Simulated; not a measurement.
# The vacancy V_F in KF (Fm-3m) at charge +1, part 2 of 2

How does the lattice of KF (Fm-3m) respond to V_F at charge +1, and which states lie at the filling edge? The model is a cell of 54 host atoms with 1 F taken out.

Plane-wave PAW DFT, PBEsol and HSE06; relaxation and single points of a defect supercell at fixed charge in a uniform background.

So far: The starting structure; Geometry, PBEsol.

## (3) Relaxation, HSE06

Level of this step: plane-wave PAW DFT, HSE06; relaxation of all atoms of a supercell at fixed charge in a uniform background; PAW set soft_1.

A change of functional changes the forces, most of all where a carrier localises, so the structure is relaxed again under HSE06.

The sampling is now the zone centre alone.

qp1.hrelax/input.yaml

```yaml
crystal:
  checkpoint: "../qp1.relax.run"
  host: checkpoint
total_charge: 1
basis:
  ecutwfc: 420
  xc_grid: 2
hamiltonian:
  xc: hse06
  pseudopotentials: { kind: paw, paw: { folder: soft_1 } }
kpoints:
  mp_grid: { grid: [1, 1, 1] }
scf:
  occupations: { method: fixed }
  max_iter: 60
output:
  forces: true
  charged_corrections:
    epsilon: 2.02
    static_epsilon: 6.21
    defect_position: [0.5, 0.5, 0.5]
relax:
  f_tol: 0.03
  max_steps: 40
  escape_saddle: false
checkpoint:
  read: "../qp1.relax.run"
  write: "../qp1.hrelax.run"
  compress: false
  write_wavefunctions: true
  write_every: 100000
```

Run with:

```
$ dft run input.yaml --threads 4 --pin off --max-ram 14131MiB --backend cpu --events-out ev --progress --plain --runs-dir out
```

Numbers of over 12 decimals in the logs are rounded to 6 here.

The program printed:

```text
[...]
Warning: checkpoint.read: hamiltonian.xc differs: saved pbesol, current hse06; the SCF iterates under this deck's functional from the saved state
crystal.checkpoint: the structure is that of <dir>, a `relax` run, at its step 4: its result, under pbesol at a charge of 1 e; 53 atoms read, 0 with a starting moment; this deck's functional is hse06; crystal.structure_sha256 for this input is
exact exchange: scf.exx.singularity resolves to wigner_seitz, which cuts the screened interaction at the faces of the exchange supercell's Wigner-Seitz cell, so that each pair interacts once, at the shortest of its separations (the periodic images that this [...]
[...]
davidson cushion auto → on  (no smearing: the cushion is to keep the highest requested band from converging to the state above it; pin scf.eigensolver.cushion to override)
Crystal: 53 atoms, lattice volume = 1009.949 Å³
Basis set: ecut = 420 eV, 19795 PW (Γ), exchange–correlation on 160×160×160 points (8 copies of the dense FFT grid, shifted against one another)
Bands: 265, of which v1, the nominal top of the filled ones, is band 212 counted from 1 (211 counted from 0)
Symmetry: 1 space group operations
[...]
k-points: 1
[...]
SCF iter   7: F=-62612.135650 eV  HF=-62612.135650 eV  |F-HF|=1.76e-7  |Δ(HF+E_count)|=   4.46e-8  Δρ=4.80e-6  dr2=6.72e-8  ethr=1.68e-10  ⟨swp⟩=5.0  Hψ=791  notcnv=0
SCF 1 converged in 7 iterations: F = -62612.135650 eV  dr2 = 6.72e-8
[...]
Exchange kernel: α = 0.2500, screened, ω = 0.2079 Å⁻¹, Wigner–Seitz truncation, v(0) = 920.7640 eV·Å³, q-mesh 1×1×1, nearest image of the exchange supercell L = 11.26 Å, pair-density grid 45×45×45, without the augmentation charges, whose exchange is taken in [...]
Frozen-core exchange: fock
[...]
SCF iter   1: F=—  HF=-62631.259844 eV  |F-HF|=—  |Δ(HF+E_count)|=         —  Δρ=7.32e-3  dr2=6.93e-1  ethr=7.55e-5  ⟨swp⟩=5.0  Hψ=1451  notcnv=0
eigensolver tolerance schedule calibrated: the retry pair's looser diagonalisation under-reported the residual by θ = 0.49 (0.16/decade); [...]
SCF iter   2: F=—  HF=-62631.078566 eV  |F-HF|=—  |Δ(HF+E_count)|=   1.81e-1  Δρ=5.70e-3  dr2=1.16e-1  ethr=5.98e-5  ⟨swp⟩=4.0  Hψ=836  notcnv=0
[...]
SCF iter   7: F=-62631.127575 eV  HF=-62631.127578 eV  |F-HF|=3.08e-6  |Δ(HF+E_count)|=   7.72e-4  Δρ=4.56e-5  dr2=2.32e-5  ethr=5.00e-9  ⟨swp⟩=5.0  Hψ=1049  notcnv=0
SCF 2 stopped early in 7 iterations: F = -62631.127575 eV  dr2 = 2.32e-5
  Residual-converged pass: ⟨swp⟩=3.0  Hψ=654  notcnv=0  max |occ|·‖R‖ = 5.3e-6 eV (tolerance 6.7e-6 eV)  dr2=2.32e-5  dr2_onsite=1.31e-6  max |Δocc| = 0.0e0
hybrid outer 1: dexx = +1.009e-1 eV, tail = 1.84e-4 eV
SCF iter   1: F=—  HF=-62631.128942 eV  |F-HF|=—  |Δ(HF+E_count)|=         —  Δρ=9.44e-5  dr2=6.07e-5  ethr=2.17e-7  ⟨swp⟩=3.0  Hψ=668  notcnv=0
[...]
SCF iter   3: F=-62631.128926 eV  HF=-62631.128926 eV  |F-HF|=3.29e-8  |Δ(HF+E_count)|=   1.52e-6  Δρ=3.12e-6  dr2=4.83e-8  ethr=1.11e-10  ⟨swp⟩=8.0  Hψ=888  notcnv=0
SCF 3 converged in 3 iterations: F = -62631.128926 eV  dr2 = 4.83e-8
[...]
hybrid outer 2: dexx = +2.025e-6 eV, tail = 1.60e-7 eV, Δε = 2.25e-3 eV (about 7.42e-5 eV left of the loop's levels), ΔF = 1.23e-3 eV/Å (tail 1.04e-3)
relax step   1: F+E_penalty+E_count = -62631.12892634 eV  Δ(F+E_penalty+E_count) = +0.000e0 eV  max|allowed force component| = 5.202e-2 eV/Å  Δτ_max = 0.0000 Å  (17 SCF iters, accepted)
[...]
relax step   2: F+E_penalty+E_count = -62631.12884557 eV  Δ(F+E_penalty+E_count) = +8.077e-5 eV  max|allowed force component| = 4.262e-2 eV/Å  Δτ_max = 0.0275 Å  (13 SCF iters, rejected (line search))
[...]
relax step   3: F+E_penalty+E_count = -62631.13100417 eV  Δ(F+E_penalty+E_count) = -2.078e-3 eV  max|allowed force component| = 1.408e-3 eV/Å  Δτ_max = 0.0138 Å  (11 SCF iters, accepted)
hybrid SCF converged: 2 outer / 11 inner (+0 warm-up), last move |dexx| = 1.27e-6 eV, tail = 2.54e-8 eV
Stability not checked: this state was not tested for a lower state beside it, because the functional holds exact exchange (a hybrid, or Hartree-Fock), whose exchange loop this test does not read (fock_operator; see scf.lower_state_search)
Free energy (F): -62631.131004 eV
[...]
Internal energy: -62631.131004 eV  (E = F + TS)
E sigma→0 (E₀):  -62631.131004 eV
Fermi energy:    0.033841 eV
[...]
--- Forces (eV/Å), atoms counted from 1 ---
  atom   1  K     -0.00009462     0.00013179    -0.00005080
  atom   2  F     -0.00016895    -0.00025190    -0.00018369
  [... 9 atoms left out ...]
  atom  12  F     -0.00001488    -0.00004304    -0.00004471
  [... 11 atoms left out ...]
  atom  24  F     -0.00006834     0.00018991    -0.00015706
  [... 3 atoms left out ...]
  atom  28  K      0.00024583    -0.00015352     0.00128236
  atom  29  F      0.00016625     0.00008529    -0.00001827
  [... 2 atoms left out ...]
  atom  32  K      0.00009418     0.00141671     0.00011030
  [... 1 atom left out ...]
  atom  34  K     -0.00131981     0.00020077    -0.00005961
  [... 4 atoms left out ...]
  atom  39  F     -0.00000785     0.00007820     0.00005799
  [... 4 atoms left out ...]
  atom  44  K      0.00130065    -0.00001424    -0.00015942
  [... 1 atom left out ...]
  atom  46  K     -0.00018386    -0.00133428    -0.00013428
  [... 3 atoms left out ...]
  atom  50  K     -0.00015539    -0.00002682    -0.00140583
  [... 3 atoms left out ...]
  max |Σ_I F_I| component: 6.45e-4 eV/Å
--- Charged-cell corrections in eV (Makov–Payne, q = +1.000 e, ε = 6.210) ---
[...]
E_corr1          = +0.333762  (monopole, q²α_M/2εL)
[...]
--- Band table (eV) ---
[...]
guard bands above this table: 25 of the run's 265 bands. The solve was not asked for them (output.publish_guard_bands: true or output.eigenvalues: true publishes all)
--- Relaxed structure (3 steps of the walk, 2 accepted, 0 SCFs on fresh bases) ---
  F+E_penalty+E_count = -62631.13100417 eV   max|allowed force component| = 1.408e-3 eV/Å
  atoms:
    - { symbol: K, position: [-0.000325, 0.000296, -0.000389] }
    - { symbol: F, position: [0.165973, 0.166602, 0.165914] }
    [... 9 atoms left out ...]
    - { symbol: F, position: [0.173052, 0.500278, 0.826234] }
    [... 11 atoms left out ...]
    - { symbol: F, position: [0.499703, 0.173592, 0.826287] }
    [... 3 atoms left out ...]
    - { symbol: K, position: [0.322312, 0.322841, 0.677011] }
    - { symbol: F, position: [0.499663, 0.500301, 0.826278] }
    [... 2 atoms left out ...]
    - { symbol: K, position: [0.322252, 0.677683, 0.322215] }
    [... 1 atom left out ...]
    - { symbol: K, position: [0.322263, 0.677716, 0.677002] }
    [... 4 atoms left out ...]
    - { symbol: F, position: [0.826316, 0.173650, 0.499623] }
    [... 4 atoms left out ...]
    - { symbol: K, position: [0.677092, 0.322887, 0.322202] }
    [... 1 atom left out ...]
    - { symbol: K, position: [0.677083, 0.322894, 0.677035] }
    [... 3 atoms left out ...]
    - { symbol: K, position: [0.677093, 0.677707, 0.322215] }
    [... 3 atoms left out ...]
```

Run time: 4.6 min. Hardware: 4 threads of Arm Neoverse V1, shared host; peak memory 2 GiB.

The steps of the relaxation:

```csv
step,energy less that of the first step (eV),largest force component (eV/Å)
1,0.0000,0.0520
2,0.0001,0.0426
3,-0.0021,0.0014
```

Relaxation step 2 was tried and not accepted.

The atoms that moved most (Å):

```csv
atom,dx,dy,dz,length
K50,-0.002,0.000,-0.014,0.014
K32,0.001,0.014,0.001,0.014
K46,-0.002,-0.013,-0.001,0.013
K34,-0.013,0.002,-0.001,0.013
K28,0.002,-0.001,0.012,0.013
K44,0.012,0.000,-0.001,0.012
```

The largest force component ends at 0.0014 eV/Å, within the tolerance of 0.03 eV/Å. The energy fell by 0.00 eV.

Neighbours of the ideal centre at the end:

```csv
atom,distance (Å)
K46,2.820
K34,2.825
K50,2.825
K28,2.826
K44,2.826
K32,2.831
F29,3.674
F45,3.675
F39,3.675
F24,3.675
F12,3.678
F33,3.678
F43,3.679
F22,3.680
F31,3.682
F16,3.682
```

## (4) Single point

The energy is taken again at one point at (¼, ¼, ¼), on the same structure. This run also reports how far each state near the gap is spread.

The sampling is now one point at (¼, ¼, ¼).

qp1.hybq/input.yaml

```yaml
crystal:
  checkpoint: "../qp1.hrelax.run"
  host: checkpoint
total_charge: 1
basis:
  ecutwfc: 420
  xc_grid: 2
hamiltonian:
  xc: hse06
  pseudopotentials: { kind: paw, paw: { folder: soft_1 } }
kpoints:
  mp_grid: { grid: [1, 1, 1], shift: [0.25, 0.25, 0.25] }
scf:
  occupations: { method: fixed }
  max_iter: 60
output:
  forces: true
  charged_corrections:
    epsilon: 2.02
    static_epsilon: 6.21
    defect_position: [0.5, 0.5, 0.5]
  eigenvalues: true
  eigenstates: { localisation: true }
  populations: true
checkpoint:
  read: "../qp1.hrelax.run"
  write: "../qp1.hybq.run"
  compress: false
  write_wavefunctions: false
  write_every: 100000
```

The program printed:

```text
[...]
Warning: kpoints.mp_grid.shift: disabling space-group detection — at a shift other than 0 and half a step a hybrid functional's run that is held to the crystal's symmetry can end above its lowest state, and by default nothing tells of it, so the full k-mesh [...]
[...]
Crystal: 53 atoms, lattice volume = 1009.949 Å³
Basis set: ecut = 420 eV, 19795 PW (Γ), exchange–correlation on 160×160×160 points (8 copies of the dense FFT grid, shifted against one another)
Bands: 265, of which v1, the nominal top of the filled ones, is band 212 counted from 1 (211 counted from 0)
Symmetry: 1 space group operations
k-points: 1
[...]
Stability of the state it starts from, as read at its close in the unpolarized treatment: not read, because the functional holds exact exchange (a hybrid, or Hartree-Fock), whose exchange loop this test does not read (fock_operator)
[...]
atom  46  K     -0.00026099    -0.00207084    -0.00021796
  [... 3 atoms left out ...]
  atom  50  K     -0.00023480    -0.00007410    -0.00216710
  [... 3 atoms left out ...]
  max |Σ_I F_I| component: 1.28e-4 eV/Å
--- Charged-cell corrections in eV (Makov–Payne, q = +1.000 e, ε = 2.020 of the electrons, 6.210 with the ions) ---
[...]
E_corr1          = +1.026070  (monopole, q²α_M/2εL)
  F Makov-Payne    = n/a  (the rows are of the electrons' constant alone; dft place-levels tells what screens the charge)
[...]
--- Band table (eV) ---
[...]
--- Löwdin populations: 53 sites ---
  site symbol       q [e]
     0      K      8.1255
     1      F      7.8031
  [... 21 atoms left out ...]
    23      F      7.8030
  [... 3 atoms left out ...]
    27      K      8.1157
    28      F      7.8030
  [... 2 atoms left out ...]
    31      K      8.1157
  [... 1 atom left out ...]
    33      K      8.1157
  [... 4 atoms left out ...]
    38      F      7.8030
  [... 4 atoms left out ...]
    43      K      8.1157
    44      F      7.8030
    45      K      8.1157
  [... 3 atoms left out ...]
    49      K      8.1157
  [... 3 atoms left out ...]
  spilling = 0.004257 (of n_electrons = 424.000000)
[key lines of the parts left out:]
Free energy (F): -62631.138874 eV
Fermi energy:    0.010005 eV
```

Run time: 4.6 min. Hardware: 4 threads; peak memory 2.5 GiB; 18 min of CPU time.

Under HSE06 at one point at (¼, ¼, ¼) the largest force component on this structure is 0.00 eV/Å.

From eigenstates.tsv, first k-point; energies on the run's zero. The participation number counts the atoms that a state is spread over, of 53; bands count from 0.

```csv
spin,band,energy (eV),occupation,participation,largest share on,share
both,206,-0.020,2.00,12.2,F2,0.15
both,207,-0.020,2.00,12.2,F2,0.15
both,208,-0.019,2.00,13.6,F2,0.11
both,209,-0.016,2.00,11.2,F4,0.12
both,210,0.010,2.00,14.6,F4,0.10
both,211,0.010,2.00,14.6,F8,0.10
both,212,7.333,0.00,10.7,K28,0.12
both,213,8.869,0.00,49.4,K28,0.03
both,214,9.809,0.00,42.0,K28,0.04
both,215,10.013,0.00,18.4,K32,0.10
both,216,10.013,0.00,18.4,K34,0.11
```

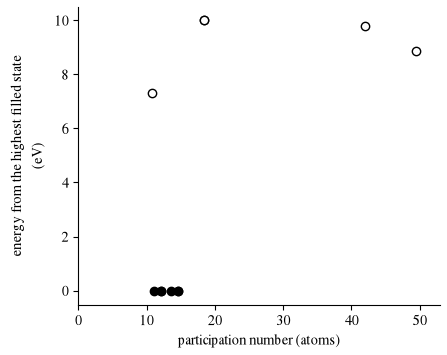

States next to the filling edge at the first k-point: energy against spread. Filled marks are occupied, open marks empty.

Under HSE06 at one point at (¼, ¼, ¼), the highest filled state is spread over 15 of 53 atoms, and the lowest empty one, 7.32 eV above it, is spread over 11 of 53 atoms.

Valence electrons by atom (Löwdin), nearest atoms first, with the excess over far atoms of the same element, which can also hold differences between inequivalent host sites (the log counts sites from 0):

```csv
atom,distance from the centre (Å),electrons,excess
K46,2.82,8.116,-0.009
K34,2.82,8.116,-0.009
K50,2.83,8.116,-0.009
K28,2.83,8.116,-0.009
K44,2.83,8.116,-0.009
K32,2.83,8.116,-0.009
F29,3.67,7.803,0.000
F45,3.67,7.803,0.000
```

From the caveats of place-levels on the HSE06 run of this state at one point at (¼, ¼, ¼), each cut to its opening words:

- charge +1: how wide its charge is, is not read beside other atoms or cores, and a band state would take no correction
- charge +1: its alignment with the host at atomic sites is doubtful: the cell is too small to show whether the defect's potential has decayed: take a larger one

## (5) Summary of results

```json
{
 "charge": "+1",
 "total moment": "none, the run has no spin polarisation",
 "energy gained in the first finished relaxation of this state as set up": "0.79 eV, from the randomly displaced start",
 "largest displacement from the ideal sites (HSE06)": "0.17 Å, counted against the far atoms",
 "atoms nearest to the centre (HSE06)": "K 2.82, K 2.82, K 2.83, K 2.83, K 2.83, K 2.83 Å",
 "correction by place-levels, image charge and alignment (HSE06)": "0.28 eV",
 "highest filled state at the first k-point": "spread over 15 of 53 atoms",
 "lowest empty state at the first k-point": "7.32 eV above it, spread over 11 of 53 atoms"
}
```

At charge +1 the cell relaxes by 0.79 eV from its start (a figure that depends in part on that start) in its first finished relaxation; after the last one (HSE06) atoms stand up to 0.17 Å from the ideal sites; at the first k-point the highest filled state is spread over 15 of 53 atoms and the lowest empty one lies 7.32 eV above it. place-levels (HSE06) holds charge +1 at 0 μB, and puts (+1/0) at 6.39 eV above the valence top, with a gap of 8.29 eV. The energy fell by 0.786 eV from the randomly displaced start; against the sites as typed, K50 ends farthest off, by 0.18 Å, once the mean shift is taken out. Under HSE06, first to last step the energy falls by 0.002 eV; the largest move, 0.014 Å, is that of K50 and 1 other atom alike. Limits: one k-point off the zone centre stands for the whole zone.

[Logs are printed without paths, hosts, clocks, repeated set-up lines and the standing remarks that a program may print on its own settings, such as how far it seeks lower states.]

[Hosts, paths, dates, database ids (printed as entryN), source tags and the programs' standing remarks are cut or masked in the printed files.]

[A defect's name tells the site on which it was built; relaxed atoms can leave that site.]

[For some hosts the program warned that the k-mesh of the response run may be too coarse for force constants and the static dielectric constant; such warnings are not shown here.]
